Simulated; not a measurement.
**Single-point calculation of C$_{2}$H$_{4}$ClFSi$_{2}$**

- system: C$_{2}$H$_{4}$ClFSi$_{2}$, SMILES F[SiH2]C#C[SiH2]Cl
- method: RKS wB97X-V/def2-TZVPP

The geometry comes from this level: PBE0-D4/def2-TZVP.

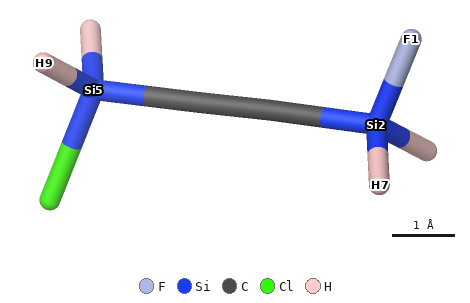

*The structure (stick view, seen at an oblique angle; atoms are numbered from 1 in the order of the input).*

Bond lengths as drawn: Cl–Si 2.05 Å, C–C 1.21 Å, C–Si 1.82 Å, F–Si 1.59 Å and H–Si 1.48 Å.

**Input file**
```yaml
crystal:
  periodic: [false, false, false]
  atoms:
    - {symbol: F, position_ang: [-0.166378, -3.108168, 1.254638]}
    - {symbol: Si, position_ang: [0.201095, -2.437116, -0.144154]}
    - {symbol: C, position_ang: [0.043421, -0.628509, 0.013645]}
    - {symbol: C, position_ang: [-0.052458, 0.579410, 0.086461]}
    - {symbol: Si, position_ang: [-0.203438, 2.389863, 0.220200]}
    - {symbol: Cl, position_ang: [0.259800, 3.233391, -1.586665]}
    - {symbol: H, position_ang: [-0.749652, -2.928726, -1.163275]}
    - {symbol: H, position_ang: [1.598657, -2.783963, -0.476917]}
    - {symbol: H, position_ang: [-1.596262, 2.743132, 0.564940]}
    - {symbol: H, position_ang: [0.748416, 2.889387, 1.234128]}
basis:
  gaussian: {orbitals: def2-TZVPP}
hamiltonian: {xc: {name: wB97X-V}}
output: {orbitals: {seedname: orbitals}}
```

**The program's output**
```
Functional definition: wB97X-V
  name "wB97X-V"
  cite "Mardirossian & Head-Gordon, Phys. Chem. Chem. Phys. 16, 9904 (2014) doi:10.1039/C3CP54374A"
  cite "Becke, J. Chem. Phys. 107, 8554 (1997) doi:10.1063/1.475007"
  cite "Vydrov & Van Voorhis, J. Chem. Phys. 133, 244103 (2010) doi:10.1063/1.3521275"
  parameter omega = 0.3/bohr
  parameter cx = 0.167
  parameter cx1 = 0.603
  parameter cx2 = 1.194
  parameter css0 = 0.556
  parameter css1 = -0.257
  parameter cos0 = 1.219
  parameter cos1 = -1.850
  parameter b = 6.0
  parameter c = 0.01
  exchange = spin_sum(e_x_unif_sr(omega)*poly(b97_u_x, 1 - cx, cx1, cx2)) + cx*exact_x_sr(omega) + exact_x_lr(omega)
  correlation = spin_sum(e_c_pw_same_spin*poly(b97_u_same, css0, css1))
      + integral(e_c_pw_opposite_spin*poly(b97_u_opposite, cos0, cos1)) + vv10(b, c)
1644 factors; their error is unknown
332 factors; integrals over basis functions are off by at most 2.9e-5 eV
mean field evaluation 1: about -33128.5634 eV, gradient 4.5e1 eV
mean field evaluation 2: about -33130.0468 eV, gradient 4.0e1 eV
mean field evaluation 4: about -33132.6352 eV, gradient 2.1e0 eV
mean field evaluation 8: about -33132.6571 eV, gradient 1.5e-1 eV
mean field evaluation 16: about -33132.6970 eV, gradient 4.2e-4 eV
mean field -33132.69704895 eV, -1217.6041584001 hartree, gradient 3.9e-5 eV, S^2 0.000000; 0 other end points of the search recorded, 0 dependent functions left out
reference -33132.69704654 eV, -1217.6041583118 hartree; 35, 35 occupied and 240, 240 virtual orbitals, 1644 factors
Total energy: -33132.69704654 eV, -1217.6041583118 hartree
```

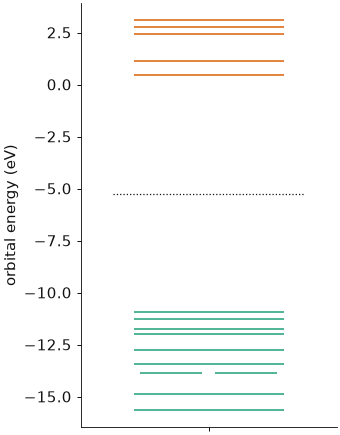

*Orbital energies near the frontier; the dotted line parts filled from empty levels, and levels within 0.02 eV of each other stand side by side.*

Highest filled −10.93 eV, lowest empty 0.46 eV, 11.39 eV apart.

**Summary**

- outcome: converged
- total energy: −33132.6970 eV
- SCF solution under orbital rotations: stable
- HOMO: −10.93 eV
- LUMO: 0.46 eV
- hardware: 4 CPU threads, shared host
- wall time: 9 s (CPU time 33 s)
- peak memory: 1 GiB
